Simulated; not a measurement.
Single-point calculation, with input and output: CH4NSe (charge −1)

- system: CH4NSe, charge −1
- method: RKS PBE0-D4/def2-TZVPPD

The geometry comes from this level: PBE0-D4/def2-TZVPD.

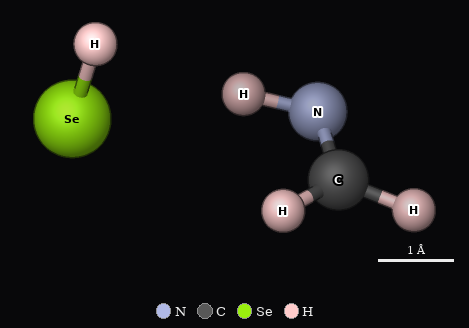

*The structure (ball-and-stick view, seen at a tilt).*

## Input file
```yaml
crystal:
  periodic: [false, false, false]
  atoms:
    - {symbol: N, position_ang: [-0.672895, 0.680134, -0.082114]}
    - {symbol: C, position_ang: [0.520663, 0.527625, -0.457215]}
    - {symbol: Se, position_ang: [-0.228148, -2.219212, 1.930179]}
    - {symbol: H, position_ang: [-0.883605, -0.081967, 0.589715]}
    - {symbol: H, position_ang: [0.227844, -1.417430, 3.077919]}
    - {symbol: H, position_ang: [1.150501, -0.292121, -0.087953]}
    - {symbol: H, position_ang: [0.957285, 1.231173, -1.176655]}
basis:
  gaussian: {orbitals: "def2-TZVPPD.json"}
total_charge: -1
hamiltonian: {xc: pbe0, dispersion: d4}
output: {orbitals: {seedname: orbitals}}
```

Hardware: 2 threads of Arm Neoverse V1, 23 GiB of memory available, shared host.

Command:
```bash
dft run in.yaml --threads 2 --pin off --events-out ev --progress --plain --max-ram 4352MiB
```

## Log
```
Functional definition: PBE0
  name "PBE0"
  cite "Adamo & Barone, J. Chem. Phys. 110, 6158 (1999) doi:10.1063/1.478522"
  cite "Perdew, Burke & Ernzerhof, Phys. Rev. Lett. 77, 3865 (1996) doi:10.1103/PhysRevLett.77.3865"
  parent pbe
  parameter a = 0.25
  parameter kappa = 0.804
  parameter beta = 0.06672455060314922
  exchange = (1 - a)*pbe_x(kappa = kappa, mu = beta*pi^2/3) + a*exact_x
  correlation = pbe_c(beta = beta)
1042 factors; their error is unknown
mean field evaluation 1: about -67931.3637 eV, gradient 2.2e1 eV
mean field evaluation 2: about -67931.1355 eV, gradient 2.4e1 eV
mean field evaluation 4: about -67932.4507 eV, gradient 1.8e0 eV
mean field evaluation 8: about -67932.7479 eV, gradient 5.8e-2 eV
mean field -67932.74786537 eV, -2496.4824375819 hartree, gradient 6.9e-5 eV, S^2 0.000000; 0 other end points of the search recorded, 0 dependent functions left out
reference -67932.74790753 eV, -2496.4824391315 hartree; 26, 26 occupied and 173, 173 virtual orbitals, 1042 factors
Total energy: -67932.84104191 eV, -2496.4858617566 hartree
```

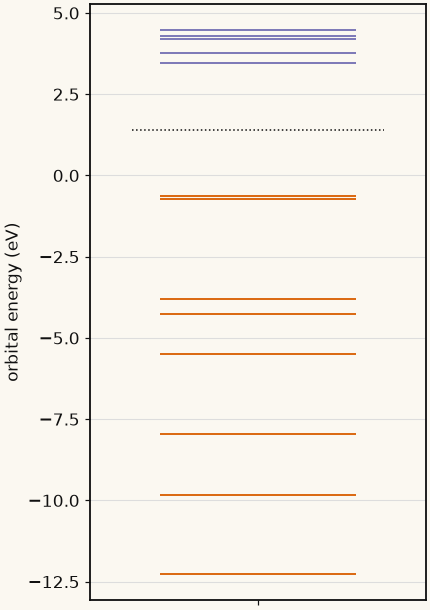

*Orbital energies near the frontier; the dotted line parts filled from empty levels, and levels within 0.02 eV of each other stand side by side.*

Highest filled −0.64 eV, lowest empty 3.45 eV, 4.09 eV apart.

## Results in brief

- outcome: converged
- total energy: −67932.8410 eV
- mean-field energy: −67932.7479 eV
- dispersion energy: −0.0931 eV
- SCF solution under orbital rotations: stable
- HOMO: −0.64 eV
- LUMO: 3.45 eV
- wall time: 3.2 s (CPU time 6.2 s)
- peak memory: 0.41 GiB
